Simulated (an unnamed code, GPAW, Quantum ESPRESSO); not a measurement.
# Mg2Ge: valence-band photoemission, part 6 of 8

Aim: the valence spectrum of Mg2Ge from He I to hard X-rays, and which orbitals make each feature.

unnamed code, Quantum ESPRESSO 7.5 and GPAW 26.7.0; DFT, PBE, plane-wave PAW, default files, scalar-relativistic (the session's first sound run).

So far. Step 5 (The same cell in Quantum ESPRESSO): The run ends at a pressure of 0.99 GPa.

The database entry behind the starting cell differs from later determinations by our own check (0.1 to 0.3 % short, probably kX units), so it need not match the best structure at ambient conditions.

### Step 8. Quantum ESPRESSO: bands

Level of this step: DFT, PBE, plane waves, ultrasoft GBRV pseudopotentials, scalar-relativistic (Quantum ESPRESSO).

The bands are solved at chosen points on the fixed potential.

bands.in

```
&control
  calculation = 'bands'
  prefix = 'pes'
  outdir = './tmp'
  pseudo_dir = './pp'
  verbosity = 'high'
/
&system
  ibrav = 0
  nat = 3
  ntyp = 2
  ecutwfc = 40.0
  ecutrho = 200.0
  occupations = 'smearing'
  nbnd = 27
  smearing = 'fd'
  degauss = 0.00367
/
&electrons
  conv_thr = 3e-09
  mixing_beta = 0.5
  electron_maxstep = 120
  diago_full_acc = .true.
/
ATOMIC_SPECIES
Ge 72.6300 ge_pbe_v1.4.uspp.F.UPF
Mg 24.3050 mg_pbe_v1.4.uspp.F.UPF
CELL_PARAMETERS angstrom
 0.000000000 3.189000000 3.189000000
 3.189000000 0.000000000 3.189000000
 3.189000000 3.189000000 0.000000000
ATOMIC_POSITIONS crystal
Ge 0.000000000 0.000000000 0.000000000
Mg 0.750000000 0.750000000 0.750000000
Mg 0.250000000 0.250000000 0.250000000
K_POINTS crystal
92
 0.00000000 0.00000000 0.00000000 1
 0.03333333 0.00000000 0.03333333 1
 0.06666667 0.00000000 0.06666667 1
 0.10000000 0.00000000 0.10000000 1
 0.13333333 0.00000000 0.13333333 1
 0.16666667 0.00000000 0.16666667 1
 ! [... 84 more points ...]
 0.50000000 0.01666667 0.51666667 1
 0.50000000 0.00000000 0.50000000 1
```

Run with:

```sh
OMP_NUM_THREADS=1 mpirun -n 4 pw.x -nk 4 -in bands.in > bands.out
```

Output:

```text
[banner, memory and clock lines left out]
Program PWSCF v.7.5 starts

          URL

     Atomic positions and unit cell read from directory:
     ./tmp/pes.save/

     Message from routine setup:
     using ibrav=0 with symmetry is DISCOURAGED, use correct ibrav instead

     G-vector sticks info

     bravais-lattice index     =            0
     lattice parameter (alat)  =       8.5225  a.u.
     unit-cell volume          =     437.7137 (a.u.)^3
     number of atoms/cell      =            3
     number of atomic types    =            2
     number of electrons       =        34.00
     number of Kohn-Sham states=           27
     kinetic-energy cutoff     =      40.0000  Ry
     charge density cutoff     =     200.0000  Ry
     Exchange-correlation=  SLA  PW   PBX  PBC
                           (   1   4   3   4   0   0   0)

     celldm(1)=   8.522527  celldm(2)=   0.000000  celldm(3)=   0.000000
     celldm(4)=   0.000000  celldm(5)=   0.000000  celldm(6)=   0.000000

     crystal axes: (cart. coord. in units of alat)
               a(1) = (   0.000000   0.707107   0.707107 )
               a(2) = (   0.707107   0.000000   0.707107 )
               a(3) = (   0.707107   0.707107   0.000000 )

     reciprocal axes: (cart. coord. in units 2 pi/alat)
               b(1) = ( -0.707107  0.707107  0.707107 )
               b(2) = (  0.707107 -0.707107  0.707107 )
               b(3) = (  0.707107  0.707107 -0.707107 )

     PseudoPot. # 1 for Ge read from file:
     ./pp/ge_pbe_v1.4.uspp.F.UPF
     Pseudo is Ultrasoft + core correction, Zval = 14.0
     Generated by new atomic code, or converted to UPF format
     Using radial grid of  873 points,  6 beta functions with:
                l(1) =   0
                l(2) =   0
                l(3) =   1
                l(4) =   1
                l(5) =   2
                l(6) =   2
     Q(r) pseudized with  8 coefficients,  rinner =    1.400   1.400   1.400
                                                       1.400   1.400

     PseudoPot. # 2 for Mg read from file:
     ./pp/mg_pbe_v1.4.uspp.F.UPF
     Pseudo is Ultrasoft, Zval = 10.0
     Generated by new atomic code, or converted to UPF format
     Using radial grid of  821 points,  7 beta functions with:
                l(1) =   0
                l(2) =   0
                l(3) =   0
                l(4) =   1
                l(5) =   1
                l(6) =   2
                l(7) =   2
     Q(r) pseudized with  8 coefficients,  rinner =    1.200   1.200   1.200
                                                       1.200   1.200

     atomic species   valence    mass     pseudopotential
     Ge               14.00    72.63000     Ge( 1.00)
     Mg               10.00    24.30500     Mg( 1.00)

     48 Sym. Ops., with inversion, found

                                    s                        frac. trans.

      isym =  1     identity

 cryst.   s( 1) = (     1          0          0      )
                  (     0          1          0      )
                  (     0          0          1      )

 cart.    s( 1) = (  1.0000000 -0.0000000  0.0000000 )
                  ( -0.0000000  1.0000000  0.0000000 )
                  ( -0.0000000  0.0000000  1.0000000 )

      isym =  2     180 deg rotation - cart. axis [0,0,1]

 cryst.   s( 2) = (     0          1         -1      )
                  (     1          0         -1      )
                  (     0          0         -1      )

 cart.    s( 2) = ( -1.0000000  0.0000000  0.0000000 )
                  (  0.0000000 -1.0000000  0.0000000 )
                  (  0.0000000 -0.0000000  1.0000000 )

      isym =  3     180 deg rotation - cart. axis [0,1,0]

 cryst.   s( 3) = (     0         -1          1      )
                  (     0         -1          0      )
                  (     1         -1          0      )

 cart.    s( 3) = ( -1.0000000 -0.0000000 -0.0000000 )
                  (  0.0000000  1.0000000 -0.0000000 )
                  (  0.0000000  0.0000000 -1.0000000 )

      isym =  4     180 deg rotation - cart. axis [1,0,0]

 cryst.   s( 4) = (    -1          0          0      )
                  (    -1          0          1      )
                  (    -1          1          0      )

 cart.    s( 4) = (  1.0000000  0.0000000 -0.0000000 )
                  ( -0.0000000 -1.0000000 -0.0000000 )
                  ( -0.0000000 -0.0000000 -1.0000000 )

      isym =  5     180 deg rotation - cart. axis [1,1,0]

 cryst.   s( 5) = (    -1          0          1      )
[...]
cart.    s( 5) = ( -0.0000000  1.0000000 -0.0000000 )
[...]
isym =  6     180 deg rotation - cart. axis [1,-1,0]

 cryst.   s( 6) = (     0         -1          0      )
[...]
cart.    s( 6) = (  0.0000000 -1.0000000 -0.0000000 )
[...]
isym =  7      90 deg rotation - cart. axis [0,0,-1]

 cryst.   s( 7) = (     0          1          0      )
[...]
cart.    s( 7) = (  0.0000000  1.0000000  0.0000000 )
[...]
isym =  8      90 deg rotation - cart. axis [0,0,1]

 cryst.   s( 8) = (     1          0         -1      )
[...]
cart.    s( 8) = ( -0.0000000 -1.0000000  0.0000000 )
[...]
isym =  9     180 deg rotation - cart. axis [1,0,1]

 cryst.   s( 9) = (    -1          1          0      )
[...]
cart.    s( 9) = (  0.0000000  0.0000000  1.0000000 )
[...]
isym = 10     180 deg rotation - cart. axis [-1,0,1]

 cryst.   s(10) = (     0          0         -1      )
[...]
cart.    s(10) = ( -0.0000000  0.0000000 -1.0000000 )
[...]
isym = 11      90 deg rotation - cart. axis [0,1,0]

 cryst.   s(11) = (     0          0          1      )
[...]
cart.    s(11) = ( -0.0000000 -0.0000000  1.0000000 )
[...]
isym = 12      90 deg rotation - cart. axis [0,-1,0]

 cryst.   s(12) = (     1         -1          0      )
[...]
cart.    s(12) = (  0.0000000 -0.0000000 -1.0000000 )
[...]
isym = 13     180 deg rotation - cart. axis [0,1,1]

 cryst.   s(13) = (     1          0          0      )
[...]
cart.    s(13) = ( -1.0000000  0.0000000 -0.0000000 )
[...]
isym = 14     180 deg rotation - cart. axis [0,1,-1]

 cryst.   s(14) = (    -1          0          0      )
[...]
cart.    s(14) = ( -1.0000000 -0.0000000  0.0000000 )
[...]
isym = 15      90 deg rotation - cart. axis [-1,0,0]

[...]

     Check: negative core charge=   -0.000001

     The potential is recalculated from file :
     ./tmp/pes.save/charge-density

     Starting wfcs are   19 randomized atomic wfcs +    8 random wfcs

     Band Structure Calculation
     Davidson diagonalization with overlap

     Computing kpt #:     1  of    23 on this pool

     Computing kpt #:     2  of    23 on this pool

     Computing kpt #:     3  of    23 on this pool

     Computing kpt #:     4  of    23 on this pool

     Computing kpt #:     5  of    23 on this pool

     Computing kpt #:     6  of    23 on this pool

     Computing kpt #:     7  of    23 on this pool

     Computing kpt #:     8  of    23 on this pool

     Computing kpt #:     9  of    23 on this pool

     Computing kpt #:    10  of    23 on this pool

     Computing kpt #:    11  of    23 on this pool

     Computing kpt #:    12  of    23 on this pool

     Computing kpt #:    13  of    23 on this pool

     Computing kpt #:    14  of    23 on this pool

     Computing kpt #:    15  of    23 on this pool

     Computing kpt #:    16  of    23 on this pool

     Computing kpt #:    17  of    23 on this pool

     Computing kpt #:    18  of    23 on this pool

     Computing kpt #:    19  of    23 on this pool

     Computing kpt #:    20  of    23 on this pool

     Computing kpt #:    21  of    23 on this pool

     Computing kpt #:    22  of    23 on this pool

     Computing kpt #:    23  of    23 on this pool

     ethr =  8.82E-12,  avg # of iterations = 27.6

     End of band structure calculation

          k = 0.0000 0.0000 0.0000 (  1893 PWs)   bands (ev):

   -69.3723 -69.3694 -36.1485 -36.1485 -36.1485 -36.1347 -36.1347 -36.1347
   -16.9611 -16.9611 -16.9611 -16.9444 -16.9444  -3.0404   6.7153   6.7153
     6.7153   7.7715   9.5484   9.5484   9.5484  12.8247  12.8247  12.8941
    13.8114  13.8114  13.8114

          k =-0.0000 0.0471 0.0000 (  1877 PWs)   bands (ev):

   -69.3723 -69.3694 -36.1485 -36.1485 -36.1483 -36.1349 -36.1347 -36.1347
   -16.9612 -16.9611 -16.9611 -16.9444 -16.9444  -3.0279   6.5346   6.6685
     6.6685   7.9622   9.4966   9.6151   9.6151  12.5155  12.8400  12.9725
    13.8365  13.8365  14.0986

          k =-0.0000 0.0943 0.0000 (  1868 PWs)   bands (ev):

   -69.3723 -69.3695 -36.1486 -36.1486 -36.1478 -36.1354 -36.1346 -36.1346
   -16.9612 -16.9611 -16.9611 -16.9444 -16.9443  -2.9905   6.1703   6.5407
     6.5407   8.3520   9.3545   9.8021   9.8021  11.9713  12.8862  13.1941
    13.9122  13.9122  14.5794

          k = 0.0000 0.1414-0.0000 (  1860 PWs)   bands (ev):

   -69.3722 -69.3695 -36.1487 -36.1487 -36.1469 -36.1364 -36.1346 -36.1346
   -16.9613 -16.9609 -16.9609 -16.9445 -16.9443  -2.9286   5.7647   6.3595
     6.3595   8.7779   9.1521  10.0803  10.0803  11.4292  12.9630  13.5288
    14.0400  14.0400  15.0373

          k = 0.0000 0.1886-0.0000 (  1876 PWs)   bands (ev):

   -69.3722 -69.3696 -36.1488 -36.1488 -36.1458 -36.1376 -36.1345 -36.1345
   -16.9614 -16.9608 -16.9608 -16.9445 -16.9442  -2.8431   5.3548   6.1512
     6.1512   8.9184   9.1381  10.4212  10.4212  10.9997  13.0703  13.9474
    14.2217  14.2217  15.4421

          k = 0.0000 0.2357-0.0000 (  1876 PWs)   bands (ev):

   -69.3721 -69.3696 -36.1489 -36.1489 -36.1444 -36.1390 -36.1344 -36.1344
[...]
14.4602  14.4602  15.8060

          k = 0.0000 0.2828-0.0000 (  1868 PWs)   bands (ev):

[...]
14.7583  14.9569  16.1504

          k =-0.0000 0.3300 0.0000 (  1876 PWs)   bands (ev):

[...]
15.1185  15.5235  16.4918

          k = 0.0000 0.3771-0.0000 (  1876 PWs)   bands (ev):

[...]
15.5421  16.1209  16.8369

          k =-0.0000 0.4243 0.0000 (  1868 PWs)   bands (ev):

[...]
16.0286  16.7431  17.1797

          k =-0.0000 0.4714 0.0000 (  1876 PWs)   bands (ev):

[...]
16.5740  17.3843  17.4918

          k =-0.0000 0.5185 0.0000 (  1868 PWs)   bands (ev):

[...]
17.1559  17.7054  17.7338

          k = 0.0000 0.5657-0.0000 (  1868 PWs)   bands (ev):

[...]
17.1272  17.7212  17.8804

          k =-0.0000 0.6128 0.0000 (  1872 PWs)   bands (ev):

[...]
16.6581  17.5170  17.8569

          k = 0.0000 0.6600-0.0000 (  1864 PWs)   bands (ev):

[...]
16.2751  17.2126  17.5142

          k = 0.0000 0.7071 0.0000 (  1868 PWs)   bands (ev):

[...]
16.1102  17.0413  17.3787

          k = 0.0118 0.7071 0.0118 (  1868 PWs)   bands (ev):

[...]
k = 0.0236 0.7071 0.0236 (  1868 PWs)   bands (ev):

[...]
k = 0.0354 0.7071 0.0354 (  1858 PWs)   bands (ev):

[...]
k = 0.0471 0.7071 0.0471 (  1862 PWs)   bands (ev):

[...]
k = 0.0589 0.7071 0.0589 (  1850 PWs)   bands (ev):

[...]
k = 0.0707 0.7071 0.0707 (  1860 PWs)   bands (ev):

[...]
k = 0.0825 0.7071 0.0825 (  1860 PWs)   bands (ev):

[...]
k = 0.0943 0.7071 0.0943 (  1860 PWs)   bands (ev):

[...]
k = 0.1061 0.7071 0.1061 (  1858 PWs)   bands (ev):

[...]
k = 0.1179 0.7071 0.1179 (  1862 PWs)   bands (ev):

[...]
k = 0.1296 0.7071 0.1296 (  1862 PWs)   bands (ev):

[...]
k = 0.1414 0.7071 0.1414 (  1864 PWs)   bands (ev):

[...]
k = 0.1532 0.7071 0.1532 (  1864 PWs)   bands (ev):

[...]
k = 0.1650 0.7071 0.1650 (  1860 PWs)   bands (ev):

[...]
k = 0.5303 0.5303-0.0000 (  1878 PWs)   bands (ev):

[...]
k = 0.3182 0.3182-0.0000 (  1869 PWs)   bands (ev):

[...]
k = 0.2828 0.2828-0.0000 (  1873 PWs)   bands (ev):

[...]
k = 0.1414 0.1414-0.0000 (  1879 PWs)   bands (ev):

[...]
k = 0.0707 0.0707-0.0000 (  1873 PWs)   bands (ev):

[...]
k = 0.0354 0.0354-0.0000 (  1875 PWs)   bands (ev):

[...]
13.6918  14.3261  14.3261

          k = 0.0707 0.0707 0.0707 (  1874 PWs)   bands (ev):

[...]
13.6704  14.7627  14.7627

          k = 0.0943 0.0943 0.0943 (  1874 PWs)   bands (ev):

[...]
13.9423  15.2455  15.2455

          k = 0.1179 0.1179 0.1179 (  1877 PWs)   bands (ev):

[...]
14.3851  15.7619  15.7619

          k = 0.1414 0.1414 0.1414 (  1877 PWs)   bands (ev):

[...]
14.9110  16.3052  16.3052

          k = 0.1650 0.1650 0.1650 (  1889 PWs)   bands (ev):

[...]
15.4965  16.8684  16.8684

          k = 0.1886 0.1886 0.1886 (  1880 PWs)   bands (ev):

   -69.3718 -69.3699 -36.1464 -36.1463 -36.1463 -36.1372 -36.1370 -36.1370
   -16.9612 -16.9606 -16.9606 -16.9443 -16.9443  -2.4845   3.5142   6.2364
     6.2364   8.0872   9.9465   9.9465  11.6704  12.1129  12.1129  12.6229
    16.1289  17.4359  17.4359

          k = 0.2121 0.2121 0.2121 (  1877 PWs)   bands (ev):

   -69.3717 -69.3700 -36.1459 -36.1457 -36.1457 -36.1378 -36.1376 -36.1376
   -16.9612 -16.9605 -16.9605 -16.9443 -16.9443  -2.3558   3.1328   6.1714
     6.1714   7.9995   9.8570   9.8570  11.8387  12.4035  12.4035  12.7765
    16.7976  17.9394  17.9394

          k = 0.2357 0.2357 0.2357 (  1886 PWs)   bands (ev):

   -69.3716 -69.3701 -36.1453 -36.1451 -36.1451 -36.1385 -36.1382 -36.1382
   -16.9612 -16.9604 -16.9604 -16.9442 -16.9442  -2.2243   2.7853   6.1149
[... further rows ...]
```

This step gave:

```
gap on the path              : 0.1478 eV
least direct gap on the path : 1.056 eV
valence top on path          : -1.00e-4 eV
```

The electronic bands at the labelled points (eV, zero at the valence-band maximum; v1 is the highest filled band, c1 the lowest empty one):

```tsv
point	v4	v3	v2	v1	c1	c2	c3	c4
Γ	-9.76	0.00	0.00	0.00	1.06	2.83	2.83	2.83
X	-8.05	-4.53	-2.01	-2.01	0.15	0.56	7.92	7.92
U	-8.08	-4.10	-3.51	-1.68	0.72	3.13	6.06	6.10
jump to K	-8.08	-4.10	-3.51	-1.68	0.72	3.13	6.06	6.10
Γ	-9.76	0.00	0.00	0.00	1.06	2.83	2.83	2.83
L	-8.52	-4.85	-0.73	-0.73	1.02	2.77	2.77	4.85
W	-8.02	-3.67	-3.67	-2.70	2.78	3.74	3.79	3.79
X	-8.05	-4.53	-2.01	-2.01	0.15	0.56	7.92	7.92
```

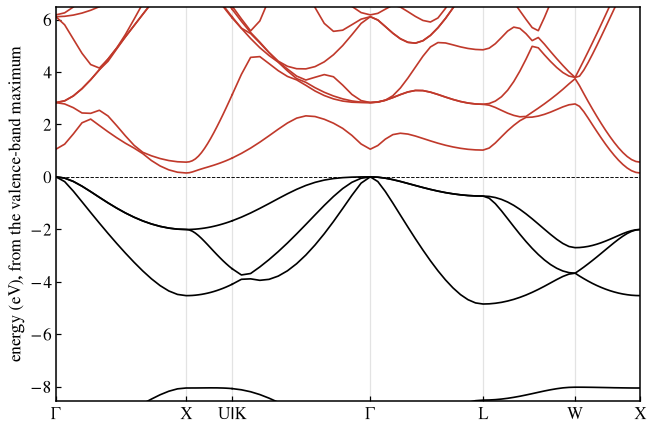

Electronic bands along the path; lines of filled and empty bands in two colours.

On this path the gap is indirect, 0.15 eV, with the valence top at Γ and the conduction bottom at X. The least direct gap is 1.06 eV.

[end of part 6 of 8]

[Logs are printed without paths, hosts, clocks, repeated set-up lines and the standing remarks that a program may print on its own settings, such as how far it seeks lower states.]

[Hosts, paths, dates, database ids (printed as entryN), source tags and the programs' standing remarks are cut or masked in the printed files.]

[Maps of the electrostatic potential energy from the unnamed code leave out the sawtooth potential of an applied field or a dipole correction, so their vacuum need not be flat; work functions include it.]

[Peak lists hold at most the 14 tallest peaks of each spectrum; further lines can be left out.]
